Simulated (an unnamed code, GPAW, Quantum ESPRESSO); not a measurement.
# Bilayer H-WS2: surface electronic structure

Aim: the bands that angle-resolved photoemission would see on bilayer H-WS2, and the vacuum level.

From the literature, measured:
- Spin–orbit splitting, valence band splitting at K, bilayer, twist angle 11 deg: 400 meV (nano-ARPES; CVD bilayer flake 1b transferred onto epitaxial graphene; 70 K; Bilayer on graphene; splitting at K may include interlayer coupling as well as spin-orbit and twist effects). “Strain and Spin-Orbit Coupling Engineering in Twisted WS2/Graphene Heterobilayer”, 2021, pmc:8625993.
- Band energy, bright A exciton (X0) minus spin-forbidden dark exciton (D1) energy splitting; dark state lies lower: 37 meV (photoluminescence with high and low numerical aperture objectives; exfoliated bilayer encapsulated in hBN; 4 K; Bright-dark exciton splitting from PL lines, includes exciton binding and exchange differences, not a bare band splitting; hBN-encapsulated bilayer). “Quantum interference between dark-excitons and zone-edged acoustic phonons in few-layer WS2”, 2023, pmc:9816112.
- Band energy, direct minus indirect gap in bilayer: 300 meV (photoluminescence; exfoliated bilayer from CVT-grown crystal; Difference of direct and indirect PL emission peaks; exciton binding and phonon energies not removed). “Evolution of Electronic Structure in Atomically Thin Sheets of WS2 and WSe2”, 2012, arxiv:1212.5415.

Program: unnamed code, Quantum ESPRESSO 7.5 and GPAW 26.7.0. Level of theory: DFT, PBEsol, plane-wave PAW, default files, scalar-relativistic, in the first sound run; inputs show where later runs differ. Results are calculated unless marked as measured.

## 1. The structure

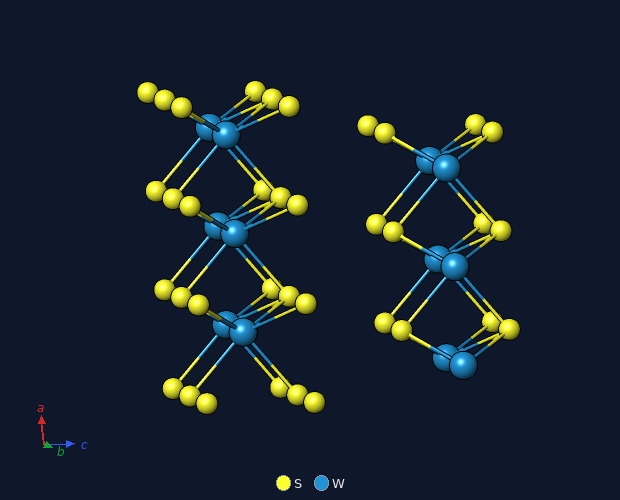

The starting structure, seen from the side, with the c axis across the page (sulfur yellow, tungsten blue). 3×2×1 cells are drawn. Bonds to atoms that aren't drawn are left out. Some periodic images of atoms are drawn too.

The cell holds 6 atoms: 4 S and 2 W. Its edges and angles: a = 3.158 Å, b = 3.158 Å, c = 24.294 Å, α = 90.0°, β = 90.0°, γ = 120.0°. It derives from WS2. How the cell was made: sheets cut from a layered crystal; 2 sheets. Regions: L1, 1 atom (1 S); L2, 1 atom (1 W); L3, 1 atom (1 S); rest, 3 atoms (2 S and 1 W). Vacuum lies along c.

Structure file:

```cif
data_structure
_symmetry_space_group_name_H-M 'P 1'
_symmetry_Int_Tables_number 1
_cell_length_a 3.1580
_cell_length_b 3.1580
_cell_length_c 24.2937
_cell_angle_alpha 90.000
_cell_angle_beta 90.000
_cell_angle_gamma 120.000
_cell_volume 209.82
loop_
_atom_site_label
_atom_site_type_symbol
_atom_site_fract_x
_atom_site_fract_y
_atom_site_fract_z
_atom_site_occupancy
S1 S 0.66667 0.33333 0.69128 1
W2 W 0.33333 0.66667 0.62608 1
S3 S 0.66667 0.33333 0.56242 1
S4 S 0.00000 0.00000 0.43758 1
W5 W 0.66667 0.33333 0.37238 1
S6 S 0.00000 0.00000 0.30872 1
```

## 2. Relaxing the atoms

Levels and vacuum steps follow bond lengths, so the atoms are relaxed first. A dispersion term is on, which sets the spacing of the sheets.

Contents of input.yaml:

```yaml
crystal:
  lattice:
    - [3.158, 0.0, 0.0]
    - [-1.579, 2.734908225, 0.0]
    - [0.0, 0.0, 24.2936903333]
  atoms:
    - { symbol: S, position: [0.666666667, 0.333333333, 0.691277863] }
    - { symbol: W, position: [0.333333333, 0.666666667, 0.626076708] }
    - { symbol: S, position: [0.666666667, 0.333333333, 0.562423129] }
    - { symbol: S, position: [0.0, 0.0, 0.437576871] }
    - { symbol: W, position: [0.666666667, 0.333333333, 0.372375716] }
    - { symbol: S, position: [0.0, 0.0, 0.308722137] }
kpoints:
  mp_grid: { grid: [12, 12, 1] }
scf:
  occupations: { method: fermi_dirac, width: 0.02 }
  n_extra_bands: 8
hamiltonian:
  xc: pbesol
  pseudopotentials: { kind: paw }
  dispersion: d3bj
output:
  forces: true
  write_potential: true
  volumetric_format: []
relax:
  f_tol: 0.03
  max_steps: 45
  cell: { fix: [c, alpha, beta] }
```

Started as:

```console
dft run input.yaml --threads 8 --pin off --max-ram 14336MiB --backend cpu --events-out ev --progress --plain --runs-dir out
```

Numbers of over 12 decimals in the logs are rounded to 6 here.

What it wrote:

```text
scf.n_extra_bands = 8 over 26 filled bands (N_el = 52.0): the run solves 34 bands
Engine: dft, aarch64-unknown-linux-gnu
Pseudopotentials: kind: paw
Pseudopotential: S, paw, valence charge 6, recommended cutoff 420 eV (normal), S.paw
Pseudopotential: W, paw, valence charge 14, recommended cutoff 420 eV (normal), W.paw
Functional definition: PBEsol
  exchange = pbesol_x
  correlation = pbesol_c
Crystal: 6 atoms, lattice volume = 209.821 Å³
Basis set: ecut = 420 eV, 4053 PW (Γ), exchange–correlation on 48×48×360 points (8 copies of the dense FFT grid, shifted against one another)
Bands: 34, of which v1, the nominal top of the filled ones, is band 26 counted from 1 (25 counted from 0)
Symmetry: 6 space group operations
Space group: P3m1 (ITA 156), of the structure as read, at distance tolerance 5.9e-5 Å
k-points: 19 of 144 (time reversal used)
Non-local potential: S, projectors of the file, l = 0: 2, l = 1: 2, l = 2: 2
Non-local potential: W, projectors of the file, l = 0: 3, l = 1: 2, l = 2: 2, l = 3: 1
PAW form: soft (Blöchl's): semilocal exchange-correlation on the pseudo side does not see the compensation charge
PAW frozen core: S, regenerated for the run's functional, and the local potential with it (the file was generated under x = pbe(κ = 0.804, μ = 0.219515), c = pbe(β = 0.066725))
PAW frozen core: W, regenerated for the run's functional, and the local potential with it (the file was generated under x = pbe(κ = 0.804, μ = 0.219515), c = pbe(β = 0.066725))
PAW one-centre angular grid: S, 110 points (default); XC on 64 Gauss nodes
PAW one-centre angular grid: W, 590 points (default); XC on 64 Gauss nodes
Initial density: superposition of atomic densities (neutral atoms: chi_scale 0, normalization atom), corrected by the library's trained network
Initial wavefunctions: pseudopotential atomic-orbital guess
Functional: x = pbesol(κ = 0.804, μ = 0.123457), c = pbesol(β = 0.046)
SCF iter   1: F=—  HF=-24060.010412 eV  |F-HF|=—  |Δ(HF+E_count)|=         —  Δρ=6.33e-3  dr2=1.75e-1  ethr=1.77e-3  ⟨swp⟩=10.5  Hψ=3729  notcnv=0  defer=1
preconditioner: auto → none  [insulator: Δε(μ)=1.344 eV  Ē_g=8.767 eV  σ=0.020 eV  W_gap=1.00  n_scr=16 (ndim 8)  ℏωp=15.4 eV  f_vac=0.484  D(μ)=0.00/eV (n_scr^D=0)  ε∞_Penn≈4.1]
SCF iter   2: F=—  HF=-24060.094370 eV  |F-HF|=—  |Δ(HF+E_count)|=   8.40e-2  Δρ=8.58e-3  dr2=7.39e-1  ethr=3.37e-4  ⟨swp⟩=4.1  Hψ=1571  notcnv=0  defer=43  recentre
SCF iter   3: F=—  HF=-24059.993176 eV  |F-HF|=—  |Δ(HF+E_count)|=   1.01e-1  Δρ=2.88e-3  dr2=4.73e-2  ethr=3.37e-4  ⟨swp⟩=3.6  Hψ=1207  notcnv=0  defer=43
SCF iter   4: F=—  HF=-24059.991640 eV  |F-HF|=—  |Δ(HF+E_count)|=   1.54e-3  Δρ=1.94e-3  dr2=1.05e-2  ethr=9.09e-5  ⟨swp⟩=3.1  Hψ=970  notcnv=0  defer=44
SCF iter   5: F=—  HF=-24059.993856 eV  |F-HF|=—  |Δ(HF+E_count)|=   2.22e-3  Δρ=8.70e-4  dr2=7.23e-4  ethr=2.02e-5  ⟨swp⟩=2.3  Hψ=999  notcnv=0  defer=44
SCF iter   6: F=—  HF=-24059.994691 eV  |F-HF|=—  |Δ(HF+E_count)|=   8.34e-4  Δρ=4.21e-4  dr2=6.61e-4  ethr=1.39e-6  ⟨swp⟩=2.8  Hψ=1044  notcnv=0  defer=44
SCF iter   7: F=—  HF=-24059.994769 eV  |F-HF|=—  |Δ(HF+E_count)|=   7.87e-5  Δρ=1.52e-4  dr2=3.06e-5  ethr=1.27e-6  ⟨swp⟩=1.9  Hψ=762  notcnv=0  defer=43
SCF iter   8: F=—  HF=-24059.994665 eV  |F-HF|=—  |Δ(HF+E_count)|=   1.04e-4  Δρ=3.81e-5  dr2=8.37e-6  ethr=5.89e-8  ⟨swp⟩=2.7  Hψ=1115  notcnv=0  defer=43
SCF iter   9: F=—  HF=-24059.994665 eV  |F-HF|=—  |Δ(HF+E_count)|=   1.28e-7  Δρ=1.85e-5  dr2=2.52e-6  ethr=1.61e-8  ⟨swp⟩=2.2  Hψ=848  notcnv=0  defer=43
SCF iter  10: F=-24059.994665 eV  HF=-24059.994665 eV  |F-HF|=7.49e-8  |Δ(HF+E_count)|=   1.89e-7  Δρ=6.95e-6  dr2=6.37e-8  ethr=1.92e-10  ⟨swp⟩=11.1  Hψ=5624  notcnv=0
SCF 1 converged in 10 iterations: F = -24059.994665 eV  dr2 = 6.37e-8
  greatest PAW one-centre occupation: 1.000 electrons in one spin orbital (limit 2), on the W atom at site 4 (counted from 0), in its partial waves of l = 0
relax step   1: F+E_penalty+E_count = -24059.99466485 eV  Δ(F+E_penalty+E_count) = +0.000e0 eV  max|allowed force component| = 6.817e-1 eV/Å  Δτ_max = 0.0000 Å  P = -1.739 GPa  Ω = 209.821 Å³  fix = [c, alpha, beta]  reactions: c -1.135 GPa  (10 SCF iters, dr2 threshold 1.00e-7 eV, accepted)
Crystal: 6 atoms, lattice volume = 199.195 Å³
Basis set: ecut = 420 eV, 3861 PW (Γ), exchange–correlation on 48×48×360 points (8 copies of the dense FFT grid, shifted against one another)
Initial density: handed on by an earlier stage of this run
Initial wavefunctions: those handed on with the density
iter 1 solved again at ethr=5.97e-4 eV; its pass at ethr=3.10e-3 eV (dr2=3.11e-1 eV) is discarded
SCF iter   1: F=—  HF=-24060.067420 eV  |F-HF|=—  |Δ(HF+E_count)|=         —  Δρ=1.25e-2  dr2=3.18e-1  ethr=5.97e-4  ⟨swp⟩=1.4  Hψ=4228  notcnv=0
preconditioner: auto → none  [insulator: Δε(μ)=1.200 eV  Ē_g=9.038 eV  σ=0.020 eV  W_gap=1.00  n_scr=16 (ndim 8)  ℏωp=15.8 eV  f_vac=0.493  D(μ)=0.00/eV (n_scr^D=0)  ε∞_Penn≈4.1]
SCF iter   2: F=—  HF=-24060.269319 eV  |F-HF|=—  |Δ(HF+E_count)|=   2.02e-1  Δρ=1.03e-2  dr2=2.64e0  ethr=5.97e-4  ⟨swp⟩=4.2  Hψ=1457  notcnv=0  recentre
SCF iter   3: F=—  HF=-24060.046555 eV  |F-HF|=—  |Δ(HF+E_count)|=   2.23e-1  Δρ=9.53e-3  dr2=2.79e-1  ethr=5.97e-4  ⟨swp⟩=3.9  Hψ=1309  notcnv=0  defer=45
SCF iter   4: F=—  HF=-24060.019042 eV  |F-HF|=—  |Δ(HF+E_count)|=   2.75e-2  Δρ=5.36e-3  dr2=3.53e-2  ethr=5.36e-4  ⟨swp⟩=2.5  Hψ=928  notcnv=0  defer=41
SCF iter   5: F=—  HF=-24060.013232 eV  |F-HF|=—  |Δ(HF+E_count)|=   5.81e-3  Δρ=1.34e-3  dr2=2.45e-3  ethr=6.79e-5  ⟨swp⟩=3.3  Hψ=1177  notcnv=0  defer=41
SCF iter   6: F=—  HF=-24060.012940 eV  |F-HF|=—  |Δ(HF+E_count)|=   2.92e-4  Δρ=8.72e-4  dr2=1.45e-3  ethr=4.71e-6  ⟨swp⟩=2.6  Hψ=1028  notcnv=0  defer=41
SCF iter   7: F=—  HF=-24060.012739 eV  |F-HF|=—  |Δ(HF+E_count)|=   2.01e-4  Δρ=2.10e-4  dr2=5.77e-5  ethr=2.79e-6  ⟨swp⟩=2.7  Hψ=1056  notcnv=0  defer=40
SCF iter   8: F=—  HF=-24060.012631 eV  |F-HF|=—  |Δ(HF+E_count)|=   1.08e-4  Δρ=9.31e-5  dr2=1.07e-5  ethr=1.11e-7  ⟨swp⟩=2.3  Hψ=1109  notcnv=0  defer=40
SCF iter   9: F=—  HF=-24060.012632 eV  |F-HF|=—  |Δ(HF+E_count)|=   1.35e-6  Δρ=5.12e-5  dr2=1.83e-5  ethr=2.06e-8  ⟨swp⟩=2.2  Hψ=986  notcnv=0  defer=40
SCF iter  10: F=-24060.012630 eV  HF=-24060.012630 eV  |F-HF|=1.88e-7  |Δ(HF+E_count)|=   2.48e-6  Δρ=2.13e-5  dr2=4.46e-7  ethr=1.15e-9  ⟨swp⟩=12.0  Hψ=5961  notcnv=0
SCF 2 converged in 10 iterations: F = -24060.012630 eV  dr2 = 4.46e-7
[...]
SCF iter   7: F=—  HF=-24060.063145 eV  |F-HF|=—  |Δ(HF+E_count)|=   3.82e-5  Δρ=6.82e-5  dr2=6.67e-6  ethr=3.69e-7  ⟨swp⟩=1.8  Hψ=777  notcnv=0  defer=25
SCF iter   8: F=—  HF=-24060.063145 eV  |F-HF|=—  |Δ(HF+E_count)|=   1.87e-7  Δρ=2.26e-5  dr2=3.01e-6  ethr=1.28e-8  ⟨swp⟩=2.2  Hψ=1110  notcnv=0  defer=25
SCF iter   9: F=—  HF=-24060.063145 eV  |F-HF|=—  |Δ(HF+E_count)|=   6.15e-8  Δρ=1.79e-5  dr2=2.48e-6  ethr=5.80e-9  ⟨swp⟩=2.1  Hψ=858  notcnv=0  defer=25
SCF iter  10: F=-24060.063144 eV  HF=-24060.063144 eV  |F-HF|=1.95e-7  |Δ(HF+E_count)|=   3.32e-7  Δρ=6.83e-6  dr2=2.27e-7  ethr=1.15e-9  ⟨swp⟩=11.1  Hψ=5497  notcnv=0
SCF 3 converged in 10 iterations: F = -24060.063144 eV  dr2 = 2.27e-7
relax step   3: F+E_penalty+E_count = -24060.06314417 eV  Δ(F+E_penalty+E_count) = -5.051e-2 eV  max|allowed force component| = 5.489e-2 eV/Å  Δτ_max = 0.0596 Å  P = -0.156 GPa  Ω = 205.114 Å³  energy of the carried Pulay correction = +3.864e-4 eV  fix = [c, alpha, beta]  reactions: c -0.269 GPa  (10 SCF iters, dr2 threshold 6.00e-7 eV, accepted)
[...]
relax step   4: F+E_penalty+E_count = -24060.06422865 eV  Δ(F+E_penalty+E_count) = -1.084e-3 eV  max|allowed force component| = 1.963e-2 eV/Å  Δτ_max = 0.0362 Å  P = -0.046 GPa  Ω = 205.186 Å³  energy of the carried Pulay correction = +3.804e-4 eV  fix = [c, alpha, beta]  reactions: c -0.017 GPa  (10 SCF iters, dr2 threshold 1.88e-7 eV, accepted)
[...]
relax step   5: F+E_penalty+E_count = -24060.06434175 eV  Δ(F+E_penalty+E_count) = -1.131e-4 eV  max|allowed force component| = 5.140e-3 eV/Å  Δτ_max = 0.0064 Å  P = +0.010 GPa  Ω = 205.046 Å³  energy of the carried Pulay correction = +3.920e-4 eV  fix = [c, alpha, beta]  reactions: c +0.013 GPa  (10 SCF iters, dr2 threshold 9.06e-9 eV, accepted)
Initial wavefunctions: pseudopotential atomic-orbital guess (no wavefunctions were taken with the density)
iter 1 solved again at ethr=3.77e-7 eV; its pass at ethr=3.10e-3 eV (dr2=1.96e-4 eV) is discarded
SCF iter   1: F=—  HF=-24060.064071 eV  |F-HF|=—  |Δ(HF+E_count)|=         —  Δρ=2.39e-5  dr2=1.66e-7  ethr=3.77e-7  ⟨swp⟩=4.2  Hψ=5965  notcnv=0
eigensolver tolerance schedule: the retry pair's looser diagonalisation over-reported the residual by 1179.63 of it (diagonalisation noise at 0.17 of the residual, at the tolerance the schedule requests for it); recorded, not acted on — ethr = c·dr2/N_el stays at c = 1.0e-1
preconditioner: auto → none  [insulator: Δε(μ)=1.186 eV  Ē_g=8.974 eV  σ=0.020 eV  W_gap=1.00  n_scr=16 (ndim 8)  ℏωp=15.6 eV  f_vac=0.495  D(μ)=0.00/eV (n_scr^D=0)  ε∞_Penn≈4.0]
SCF iter   2: F=—  HF=-24060.063968 eV  |F-HF|=—  |Δ(HF+E_count)|=   1.03e-4  Δρ=1.18e-5  dr2=4.89e-8  ethr=3.20e-10  ⟨swp⟩=4.0  Hψ=1713  notcnv=0
SCF iter   3: F=—  HF=-24060.063968 eV  |F-HF|=—  |Δ(HF+E_count)|=   1.16e-7  Δρ=6.70e-6  dr2=1.03e-6  ethr=9.41e-11  ⟨swp⟩=3.0  Hψ=1216  notcnv=0  recentre
SCF iter   4: F=—  HF=-24060.063968 eV  |F-HF|=—  |Δ(HF+E_count)|=   1.00e-7  Δρ=1.57e-6  dr2=1.86e-8  ethr=9.41e-11  ⟨swp⟩=3.2  Hψ=1175  notcnv=0
SCF iter   5: F=—  HF=-24060.063968 eV  |F-HF|=—  |Δ(HF+E_count)|=   1.64e-9  Δρ=1.02e-6  dr2=1.82e-9  ethr=3.58e-11  ⟨swp⟩=2.0  Hψ=793  notcnv=0
SCF iter   6: F=—  HF=-24060.063968 eV  |F-HF|=—  |Δ(HF+E_count)|=  6.18e-11  Δρ=5.37e-7  dr2=2.67e-10  ethr=3.49e-12  ⟨swp⟩=2.2  Hψ=923  notcnv=0
SCF iter   7: F=—  HF=-24060.063968 eV  |F-HF|=—  |Δ(HF+E_count)|=  6.55e-11  Δρ=2.84e-7  dr2=4.00e-10  ethr=1.00e-12  ⟨swp⟩=2.1  Hψ=790  notcnv=0
SCF iter   8: F=-24060.063968 eV  HF=-24060.063968 eV  |F-HF|=1.09e-11  |Δ(HF+E_count)|=  2.55e-11  Δρ=5.64e-8  dr2=5.80e-12  ethr=1.00e-12  ⟨swp⟩=7.3  Hψ=3936  notcnv=0
SCF 6 converged in 8 iterations: F = -24060.063968 eV  dr2 = 5.80e-12
relax step   6: F+E_penalty+E_count = -24060.06396824 eV  Δ(F+E_penalty+E_count) = +3.735e-4 eV  max|allowed force component| = 5.229e-3 eV/Å  Δτ_max = 0.0000 Å  P = +0.010 GPa  Ω = 205.046 Å³  fix = [c, alpha, beta]  reactions: c +0.013 GPa  stress off target by 8.87e-3 GPa on what of the cell is left free  SCF on the basis re-selected at this cell (its energy is not comparable with the rows above)  (8 SCF iters)
basis re-selected at this cell: Δ(F+E_penalty+E_count) = +3.735e-4 eV, ΔP = -0.000 GPa vs the last step (what re-selecting the basis moved, of the pressure what is left beyond the Pulay correction that the steps carried, after the strain that the cell walked since its last selection, with what the two solves' SCF thresholds leave and, on support functions, any second-order correction that the steps lacked; it is no m [...]
WARN: The output density's exchange-correlation potential varies sharply where the density is thin. Do not read a vacuum level from v_tot or v_xc, or from such a field of the output density. On a cell that repeats whose density bears no net charge and no dipole along the vacuum's axis use v_es (v_loc + v_h of the components); under efield.dipole_correction with no amplitude use v_es + v_field, which holds any externa [...]
SCF converged after 8 iterations
Free energy (F): -24060.063968 eV
Harris-Foulkes:  -24060.063968 eV  (|F-HF|=1.09e-11)
Internal energy: -24060.063968 eV  (E = F + TS)
E sigma→0 (E₀):  -24060.063968 eV
Fermi energy:    4.119777 eV
--- Per-component energies (eV) ---
  E_band       = -796.606242
  E_kinetic    = 1337.192046
  E_local      = -38443.079952  (includes V_loc(G=0)·N_el)
  E_nonlocal   = 120.863280
  E_hartree    = 18647.633895
  E_xc         = -918.832720
  E_vxc        = -831.826656  (∫ρ·V_xc dr)
  E_paw        = -19209.234963  (= ΣΔE_a)
  E_vpaw       = -275.022549  (= ΣTr[D̂ρ^β])
  E_aug_tail   = -0.000132  (compensation charges beyond the density's cutoff)
  E_ewald      = 14406.690543
  E_disp       = -1.987347  (pairwise vdW)
  E_core_change = 0.691382  (= ΣΔE_core)
  E_smearing   = -0.000000  (= −TS)
  E_closure    = -0.000000  (closes the sum)
  Σ components = -24060.063968   (vs F -24060.063968, Δ=0.00e0)
--- Forces (eV/Å), atoms counted from 1 ---
  atom   1  S      0.00000000    -0.00000000     0.00493688
  atom   2  W      0.00000000     0.00000000     0.00040140
  atom   3  S      0.00000000     0.00000000    -0.00410903
  atom   4  S      0.00000000    -0.00000000     0.00439969
  atom   5  W      0.00000000     0.00000000    -0.00040066
  atom   6  S      0.00000000     0.00000000    -0.00522864
  max |Σ_I F_I| component: 3.64e-7 eV/Å
--- Stress (GPa, compression-positive) ---
        0.008873       0.000000       0.000000
        0.000000       0.008873       0.000000
        0.000000       0.000000       0.012819
  P = ⅓ Tr σ = 0.0102 GPa (0.102 kbar)
--- Band table (eV; the first three rows and the last of 19) ---
  k-point 0: bands = [... 22 lower, 1.4648, 1.4648, 2.5106, 3.5445, 5.8848, 5.8848, 5.9919, 5.9919, ... 4 higher]
  k-point 1: bands = [... 22 lower, 1.4421, 1.7960, 2.5009, 3.3418, 5.7938, 5.8173, 5.8919, 5.9233, ... 4 higher]
  k-point 2: bands = [... 22 lower, 1.3162, 1.8063, 2.3528, 2.7543, 5.2356, 5.5919, 5.6539, 5.8700, ... 4 higher]
  k-point 18: bands = [... 22 lower, 0.3782, 0.6068, 2.8836, 3.0137, 4.9318, 5.0340, 6.0366, 6.1479, ... 4 higher]
--- Relaxed structure (5 steps of the walk, 5 accepted, 1 SCFs on fresh bases) ---
  F+E_penalty+E_count = -24060.06396824 eV   max|allowed force component| = 5.229e-3 eV/Å   (the final SCF, on the basis selected at the relaxed cell)
  cell:  # Å, volume = 205.0458 Å³
    - [3.121860, 0, 0]
    - [-1.560930, 2.703610, 0]
    - [0, 0, 24.2936903333]
  atoms:
    - { symbol: S, position: [0.666667, 0.333333, 0.685085] }
    - { symbol: W, position: [0.333333, 0.666667, 0.620350] }
    - { symbol: S, position: [0.666667, 0.333333, 0.555795] }
    - { symbol: S, position: [-1.808553088234503e-17, 1.2335811399084731e-17, 0.443728] }
    - { symbol: W, position: [0.666667, 0.333333, 0.379095] }
    - { symbol: S, position: [-1.8355259504765734e-17, 1.2335811399084733e-17, 0.314399] }
```

It took 21 s on 8 threads of Arm Neoverse N1, shared host; peak memory 0.71 GiB; 2.6 min of CPU time.

[end of part 1 of 9]

[Logs are printed without paths, hosts, clocks, repeated set-up lines and the standing remarks that a program may print on its own settings, such as how far it seeks lower states.]

[Hosts, paths, dates, database ids (printed as entryN), source tags and the programs' standing remarks are cut or masked in the printed files.]

[Maps of the electrostatic potential energy from the unnamed code leave out the sawtooth potential of an applied field or a dipole correction, so their vacuum need not be flat; work functions include it.]
